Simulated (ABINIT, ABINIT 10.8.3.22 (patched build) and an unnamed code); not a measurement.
**NaMgF3 (Pm-3m): one GW calculation in two programs**

At matched settings, how closely do two programs agree for NaMgF3 (Pm-3m)?

Program: ABINIT 10.8.3.22 (patched build) and the unnamed code. Level of theory: LDA and many-body steps on it, plane waves. Results are calculated unless marked as measured.

## (1) The structure

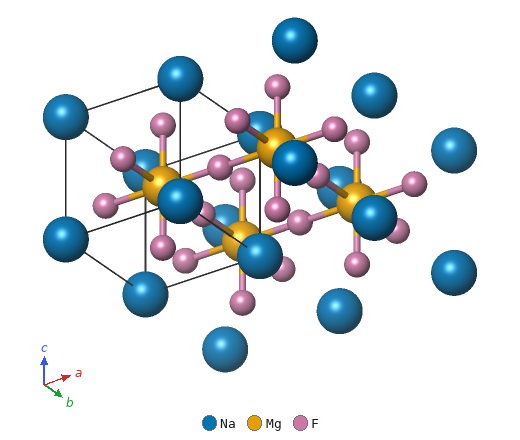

The cell as given, from a free direction (sodium blue, magnesium orange, fluorine pink). 2×2×1 cells are drawn. Some periodic images of atoms are drawn too.

The cell and positions are those that the Materials Project relaxed with its own functionals (PBE, PBE+U or r2SCAN), kept fixed.

## (2) Empty states on the mesh, 2×2×2 mesh, 132 bands

This step: ABINIT 10.8.3.22 (patched build); DFT, LDA, plane waves, norm-conserving pseudopotentials.

The sums over transitions need many empty states on a uniform mesh; this step solves for them.

Contents of run.abi:

```
acell 3*1.0 Angstrom
rprim 
  3.950839000000 0.000000000000 0.000000000000
  0.000000000000 3.950839000000 0.000000000000
  0.000000000000 0.000000000000 3.950839000000
ntypat 3
znucl 11 12 9
natom 5
typat 1 2 3 3 3
xred 
  0.000000000000 0.000000000000 0.000000000000
  0.500000000000 0.500000000000 0.500000000000
  0.500000000000 0.500000000000 0.000000000000
  0.500000000000 0.000000000000 0.500000000000
  0.000000000000 0.500000000000 0.500000000000
pp_dirpath "pseudos"
pseudos "Na.upf, Mg.upf, F.upf"
ecut 38
ngkpt 2 2 2
nshiftk 1
shiftk 0 0 0
kptopt 1
chksymbreak 0
iscf -2
irdden 1
istwfk *1
nband 132
nbdbuf 12
tolwfr 1e-09
nstep 60
prtvol 0
indata_prefix "in"
outdata_prefix "out"
tmpdata_prefix "tmp"
```

The run is started by

```
$ abinit run.abi > log
```

Numbers of over 12 decimals in the logs are rounded to 6 here.

The program printed:

```text
.Version 10.8.3.22 of ABINIT. v10.8.2 released Aug 2026.

 Symmetries : space group Pm -3 m (#221); Bravais cP (primitive cubic)
[... echo of the input left out ...]
== DATASET  1 ==================================================================
-   mpi_nproc: 1, omp_nthreads: -1 (-1 if OMP is not activated)

--- !DatasetInfo
iteration_state: {dtset: 1, }
dimensions: {natom: 5, nkpt: 4, mband: 132, nsppol: 1, nspinor: 1, nspden: 1, mpw: 4700, }
cutoff_energies: {ecut:  38.0, pawecutdg:  -1.0, }
[...]
2.71947    2.71947    2.86449    2.90233    2.90233    2.90233    2.95833    2.95833
   2.95833    2.99764    3.00789    3.00789    3.00789    3.01231    3.01231    3.01231
   3.02216    3.02216    3.03758    3.03758
 prteigrs : prtvol=0 or 1, do not print more k-points.

== END DATASET(S) ==============================================================
================================================================================

 -outvars: echo values of variables after computation  --------
            nband         132
             nkpt           4
          spgroup         221
 [... the other variables as echoed above ...]

 Calculation completed.
```

Elapsed: 54 s, on 1 MPI rank of Arm Neoverse V2, shared host; peak memory 0.11 GiB.

This step gave:

```yaml
gap: 5.650 eV
k_of_the_valence_top: 0.5, 0.5, 0.5
k_of_the_conduction_bottom: 0, 0, 0
least_direct_gap: 6.107 eV
k_points_computed: 4
lowest_point_of_the_top_converged_band_above_the_valence_top: 76.8599 eV
```

On this mesh the gap is 5.650 eV.

The density comes from a self-consistent run that is not shown.

## (3) Screening, 2×2×2 mesh, 60 bands, screening to 114.3 eV

The RPA dielectric matrix is built and inverted for each q.

This step: RPA screening on LDA, plane waves, norm-conserving pseudopotentials.

run.abi: that of step 2 with these lines changed.

```diff
@@ -23,10 +23,11 @@
 chksymbreak 0
-iscf -2
-irdden 1
 istwfk *1
-nband 132
-nbdbuf 12
-tolwfr 1e-09
-nstep 60
-prtvol 0
+occopt 1
+irdwfk 1
+optdriver 3
+nband 60
+ecuteps 4.2
+inclvkb 2
+awtr 1
+symchi 1
 indata_prefix "in"
```

The run is started by

```
$ abinit run.abi > log
```

The program printed:

```text
.Version 10.8.3.22 of ABINIT. v10.8.2 released Aug 2026.

 Symmetries : space group Pm -3 m (#221); Bravais cP (primitive cubic)
[... echo of the input left out ...]
== DATASET  1 ==================================================================
-   mpi_nproc: 1, omp_nthreads: -1 (-1 if OMP is not activated)

--- !DatasetInfo
iteration_state: {dtset: 1, }
dimensions: {natom: 5, nkpt: 4, mband: 60, nsppol: 1, nspinor: 1, nspden: 1, mpw: 4700, }
cutoff_energies: {ecut:  38.0, pawecutdg:  -1.0, }
electrons: {nelect:   4.00000000E+01, charge:   0.00000000E+00, occopt:   1.00000000E+00, tsmear:   1.00000000E-02, }

 SCREENING: Calculation of the susceptibility and dielectric matrices

 Based on a program developped by R.W. Godby, V. Olevano, G. Onida, and L. Reining.
 Incorporated in ABINIT by V. Olevano, G.-M. Rignanese, and M. Torrent.
.Using double precision arithmetic ; gwpc =  8

[... cell and pseudopotentials left out ...]
--------------------------------------------------------------------------------

 ==== K-mesh for the wavefunctions ====
 Number of points in the irreducible wedge :     4
[... list of points left out ...]
 Together with 48 symmetry operations and time-reversal symmetry
 yields     8 points in the full Brillouin Zone.

 ==== Q-mesh for the screening function ====
 Number of points in the irreducible wedge :     4
[... list of points left out ...]
 Together with 48 symmetry operations and time-reversal symmetry
 yields     8 points in the full Brillouin Zone.

 setmesh: FFT mesh size selected  =    27x   27x   27
          total number of points  =        19683

 vcoul_init : cutoff-mode = AUXILIARY_FUNCTION
 q-points for optical limit:   1
     1)      0.000010    0.000020    0.000030

- screening: taking advantage of time-reversal symmetry
- Maximum band index for partially occupied states nbvw = 20
- Remaining bands to be divided among processors   nbcw = 40
- Number of bands treated by each node ~40

 Number of electrons calculated from density =   40.0000; Expected =   40.0000
 average of density, n =  0.096116
 r_s =    1.3543
 omega_plasma =   29.9057 [eV]

 calculating chi0 at frequencies [eV] :
  1    0.000000E+00    0.000000E+00
  2    0.000000E+00    2.990565E+01

--------------------------------------------------------------------------------
  q-point number  1        q = ( 0.000000, 0.000000, 0.000000) [r.l.u.]
--------------------------------------------------------------------------------
[... chi0 elements left out ...]
 For q-point:  0.000010 0.000020 0.000030
  dielectric constant =   1.9437
  dielectric constant without local fields =   2.0265

  Average fulfillment of the sum rule on Im[epsilon] for q-point    1 :     26.26  [%]
[... wings left out ...]
  q-point number  2        q = ( 0.500000, 0.000000, 0.000000) [r.l.u.]
--------------------------------------------------------------------------------
[... chi0 elements left out ...]
  Average fulfillment of the sum rule on Im[epsilon] for q-point    2 :     33.29  [%]

 [... 2 further q-points ...]
```

Run time: 11 s. Hardware: 1 MPI rank; peak memory 0.21 GiB.

Numbers from this step:

| Quantity | Value |
| --- | --- |
| ε∞ with local fields, on this mesh, along the program's q direction | 1.944 |
| the same without local fields | 2.026 |
| plasma frequency | 29.91 eV |
| plane waves in the screening matrix | 171 |

Local fields lower ε∞ by 4 %. On a Γ-centred mesh this coarse the value itself is usually too large, while a short band sum pulls it down.

## (4) ABINIT, norm-conserving, Godby-Needs plasmon pole

The self-energy is evaluated for the states that the input lists, and the levels follow from it, in one-shot runs by the linearised quasiparticle equation.

This step: G0W0 on LDA, plane waves, norm-conserving pseudopotentials.

run.abi: that of step 3 with these lines changed.

```diff
@@ -26,8 +26,17 @@
 irdwfk 1
-optdriver 3
+optdriver 4
 nband 60
+gwcalctyp 0
+ecutsigx 38
+symsigma 1
+nkptgw 2
+kptgw 
+  0.5000000000 0.5000000000 0.5000000000
+  0.0000000000 0.0000000000 0.0000000000
+bdgw 
+  18 24
+  18 22
 ecuteps 4.2
-inclvkb 2
-awtr 1
-symchi 1
+irdscr 1
+ppmodel 1
 indata_prefix "in"
```

The run is started by

```
$ abinit run.abi > log
```

The program printed:

```text
.Version 10.8.3.22 of ABINIT. v10.8.2 released Aug 2026.

 Symmetries : space group Pm -3 m (#221); Bravais cP (primitive cubic)
[... echo of the input left out ...]
== DATASET  1 ==================================================================
-   mpi_nproc: 1, omp_nthreads: -1 (-1 if OMP is not activated)

--- !DatasetInfo
iteration_state: {dtset: 1, }
dimensions: {natom: 5, nkpt: 4, mband: 60, nsppol: 1, nspinor: 1, nspden: 1, mpw: 4700, }
cutoff_energies: {ecut:  38.0, pawecutdg:  -1.0, }
electrons: {nelect:   4.00000000E+01, charge:   0.00000000E+00, occopt:   1.00000000E+00, tsmear:   1.00000000E-02, }

 SIGMA: Calculation of the GW corrections

 Based on a program developped by R.W. Godby, V. Olevano, G. Onida, and L. Reining.
 Incorporated in ABINIT by V. Olevano, G.-M. Rignanese, and M. Torrent.
.Using double precision arithmetic ; gwpc =  8

[... cell and pseudopotentials left out ...]
--------------------------------------------------------------------------------

 ==== K-mesh for the wavefunctions ====
 Number of points in the irreducible wedge :     4
[... list of points left out ...]
 Together with 48 symmetry operations and time-reversal symmetry
 yields     8 points in the full Brillouin Zone.

 ==== Q-mesh for screening function ====
 Number of points in the irreducible wedge :     4
[... list of points left out ...]
 Together with 48 symmetry operations and time-reversal symmetry
 yields     8 points in the full Brillouin Zone.

 vcoul_init : cutoff-mode = AUXILIARY_FUNCTION
 q-points for optical limit:   1
     1)      0.000010    0.000020    0.000030
 setmesh: FFT mesh size selected  =    45x   45x   45
          total number of points  =        91125

 Number of electrons calculated from density =   40.0000; Expected =   40.0000
 average of density, n =  0.096116
 r_s =    1.3543
 omega_plasma =   29.9057 [eV]

 === KS Band Gaps ===
  >>>> For spin  1
   Minimum direct gap =   6.1069 [eV], located at k-point      :   0.0000  0.0000  0.0000
   Fundamental gap    =   5.6505 [eV], Top of valence bands at :   0.5000  0.5000  0.5000
                                       Bottom of conduction at :   0.0000  0.0000  0.0000
 SIGMA fundamental parameters:
 PLASMON POLE MODEL  1
 number of plane-waves for SigmaX                 4697
 number of plane-waves for SigmaC and W            171
 number of plane-waves for wavefunctions          4697
 number of bands                                    60
 number of independent spin polarizations            1
 number of spinorial components                      1
 number of k-points in IBZ                           4
 number of q-points in IBZ                           4
 number of symmetry operations                      48
 number of k-points in BZ                            8
 number of q-points in BZ                            8
 number of frequencies for dSigma/dE                 9
 frequency step for dSigma/dE [eV]                0.25
 number of omega for Sigma on real axis              0
 max omega for Sigma on real axis  [eV]           0.00
 zcut for avoiding poles [eV]                     0.10

 EPSILON^-1 parameters (SCR file):
 dimension of the eps^-1 matrix on file            171
 dimension of the eps^-1 matrix used               171
 number of plane-waves for wavefunctions          4697
 number of bands                                    60
 number of q-points in IBZ                           4
 number of frequencies                               2
 number of real frequencies                          1
 number of imag frequencies                          1

 matrix elements of self-energy operator (all in [eV])

 Perturbative Calculation

--- !SelfEnergy_ee
iteration_state: {dtset: 1, }
kpoint     : [   0.500,    0.500,    0.500, ]
spin       : 1
KS_gap     :    9.965
QP_gap     :   14.701
Delta_QP_KS:    4.736
data: !SigmaeeData |
     Band     E0 <VxcDFT>   SigX SigC(E0)      Z dSigC/dE  Sig(E)    E-E0       E
       18  -1.120 -22.707 -30.255   4.935   0.821  -0.217 -24.854  -2.147  -3.267
       19  -1.120 -22.707 -30.255   4.935   0.821  -0.217 -24.854  -2.147  -3.267
       20  -1.120 -22.707 -30.255   4.935   0.821  -0.217 -24.854  -2.147  -3.267
       21   8.845  -8.476  -3.052  -2.566   0.906  -0.104  -5.887   2.589  11.434
       22  11.369 -10.675  -4.721  -2.708   0.895  -0.117  -7.770   2.905  14.274
       23  11.369 -10.675  -4.721  -2.708   0.895  -0.117  -7.770   2.905  14.274
[...]
--- !SelfEnergy_ee
iteration_state: {dtset: 1, }
kpoint     : [   0.000,    0.000,    0.000, ]
spin       : 1
KS_gap     :    6.107
QP_gap     :   10.615
Delta_QP_KS:    4.508
data: !SigmaeeData |
     Band     E0 <VxcDFT>   SigX SigC(E0)      Z dSigC/dE  Sig(E)    E-E0       E
[...]
20  -1.576 -22.397 -29.913   4.860   0.823  -0.215 -24.583  -2.186  -3.763
       21   4.530 -10.163  -5.208  -2.377   0.901  -0.110  -7.840   2.322   6.853
       22  11.776 -12.005  -5.502  -2.811   0.897  -0.115  -8.695   3.310  15.086

== END DATASET(S) ==============================================================
================================================================================

 -outvars: echo values of variables after computation  --------
           etotal      0.0000000000E+00
            nband          60
             nkpt           4
          spgroup         221
 [... the other variables as echoed above ...]

 Calculation completed.
```

It took 6.5 s on 1 MPI rank; peak memory 0.25 GiB.

This step gave:

| Quantity | Value |
| --- | --- |
| G0W0 gap on the points computed | 10.12 eV |
| starting gap on the mesh | 5.650 eV |
| k of the valence top | 0.5, 0.5, 0.5 |
| k of the conduction bottom | 0, 0, 0 |
| Z at the valence top | 0.821 |
| Z at the conduction bottom | 0.901 |
| least direct G0W0 gap on the computed points | 10.62 eV |

The gap on the mesh goes from 5.65 eV to 10.12 eV, a correction of +4.47 eV.

## (5) Screening, 2×2×2 mesh, 60 bands, screening to 114.3 eV

This step: RPA screening on LDA, plane waves, norm-conserving pseudopotentials.

run.abi: that of step 4 with these lines changed.

```diff
@@ -26,17 +26,14 @@
 irdwfk 1
-optdriver 4
+optdriver 3
 nband 60
-gwcalctyp 0
-ecutsigx 38
-symsigma 1
-nkptgw 2
-kptgw 
-  0.5000000000 0.5000000000 0.5000000000
-  0.0000000000 0.0000000000 0.0000000000
-bdgw 
-  18 24
-  18 22
 ecuteps 4.2
-irdscr 1
-ppmodel 1
+inclvkb 2
+awtr 1
+symchi 1
+gwcalctyp 2
+nfreqre 16
+freqremax 40 eV
+nfreqim 8
+spmeth 1
+nomegasf 120
 indata_prefix "in"
```

The run is started by

```
$ abinit run.abi > log
```

The program printed:

```text
.Version 10.8.3.22 of ABINIT. v10.8.2 released Aug 2026.

 Symmetries : space group Pm -3 m (#221); Bravais cP (primitive cubic)
[... echo of the input left out ...]
== DATASET  1 ==================================================================
-   mpi_nproc: 1, omp_nthreads: -1 (-1 if OMP is not activated)

--- !DatasetInfo
iteration_state: {dtset: 1, }
dimensions: {natom: 5, nkpt: 4, mband: 60, nsppol: 1, nspinor: 1, nspden: 1, mpw: 4700, }
cutoff_energies: {ecut:  38.0, pawecutdg:  -1.0, }
electrons: {nelect:   4.00000000E+01, charge:   0.00000000E+00, occopt:   1.00000000E+00, tsmear:   1.00000000E-02, }

 SCREENING: Calculation of the susceptibility and dielectric matrices

 Based on a program developped by R.W. Godby, V. Olevano, G. Onida, and L. Reining.
 Incorporated in ABINIT by V. Olevano, G.-M. Rignanese, and M. Torrent.
.Using double precision arithmetic ; gwpc =  8

[... cell and pseudopotentials left out ...]
--------------------------------------------------------------------------------

 ==== K-mesh for the wavefunctions ====
 Number of points in the irreducible wedge :     4
[... list of points left out ...]
 Together with 48 symmetry operations and time-reversal symmetry
 yields     8 points in the full Brillouin Zone.

 ==== Q-mesh for the screening function ====
 Number of points in the irreducible wedge :     4
[... list of points left out ...]
 Together with 48 symmetry operations and time-reversal symmetry
 yields     8 points in the full Brillouin Zone.

 setmesh: FFT mesh size selected  =    27x   27x   27
          total number of points  =        19683

 vcoul_init : cutoff-mode = AUXILIARY_FUNCTION
 q-points for optical limit:   1
     1)      0.000010    0.000020    0.000030

- screening: taking advantage of time-reversal symmetry
- Maximum band index for partially occupied states nbvw = 20
- Remaining bands to be divided among processors   nbcw = 40
- Number of bands treated by each node ~40

 Number of electrons calculated from density =   40.0000; Expected =   40.0000
 average of density, n =  0.096116
 r_s =    1.3543
 omega_plasma =   29.9057 [eV]

 calculating chi0 at frequencies [eV] :
  1    0.000000E+00    0.000000E+00
  2    2.666667E+00    0.000000E+00
  3    5.333333E+00    0.000000E+00
[...]
23    0.000000E+00    7.616449E+01
 24    0.000000E+00    1.072404E+02

--------------------------------------------------------------------------------
  q-point number  1        q = ( 0.000000, 0.000000, 0.000000) [r.l.u.]
--------------------------------------------------------------------------------
[... chi0 elements left out ...]
  [... further frequencies ...]

 No. of calculated frequencies >  15, stop printing
 For q-point:  0.000010 0.000020 0.000030
  dielectric constant =   1.9453
  dielectric constant without local fields =   2.0282

  Average fulfillment of the sum rule on Im[epsilon] for q-point    1 :     26.26  [%]
[... wings left out ...]
  q-point number  2        q = ( 0.500000, 0.000000, 0.000000) [r.l.u.]
--------------------------------------------------------------------------------
[... chi0 elements left out ...]
  [... further frequencies ...]

 No. of calculated frequencies >  15, stop printing
  Average fulfillment of the sum rule on Im[epsilon] for q-point    2 :     33.29  [%]

 [... 2 further q-points ...]
```

Elapsed: 13 s, on 1 MPI rank; peak memory 0.24 GiB.

Numbers from this step:

- ε∞ with local fields, on this mesh, along the program's q direction: 1.945
- the same without local fields: 2.028
- plasma frequency: 29.91 eV
- plane waves in the screening matrix: 171

(Part 1 of 2 ends here.)

[Paths, hosts, dates, memory and timing lines, banners, echoed tables and standing remarks are left out of the program output.]

[Logs are printed without paths, hosts, clocks, repeated set-up lines and the standing remarks that a program may print on its own settings, such as how far it seeks lower states.]

[Runs of the session that timed out or met a known fault of the program may be left out.]

[Hosts, paths, dates, database ids (printed as entryN), source tags and the programs' standing remarks are cut or masked in the printed files.]

[G0W0 gaps are taken among the corrected bands and points alone; a level outside them can change the order at an edge.]

[Where the unnamed code stands beside ABINIT at settings called matched, ABINIT's density can come from a denser mesh and the files from another edition; pairs whose starting gaps differed by over 0.03 eV were left out, so agreement reads better than it is.]
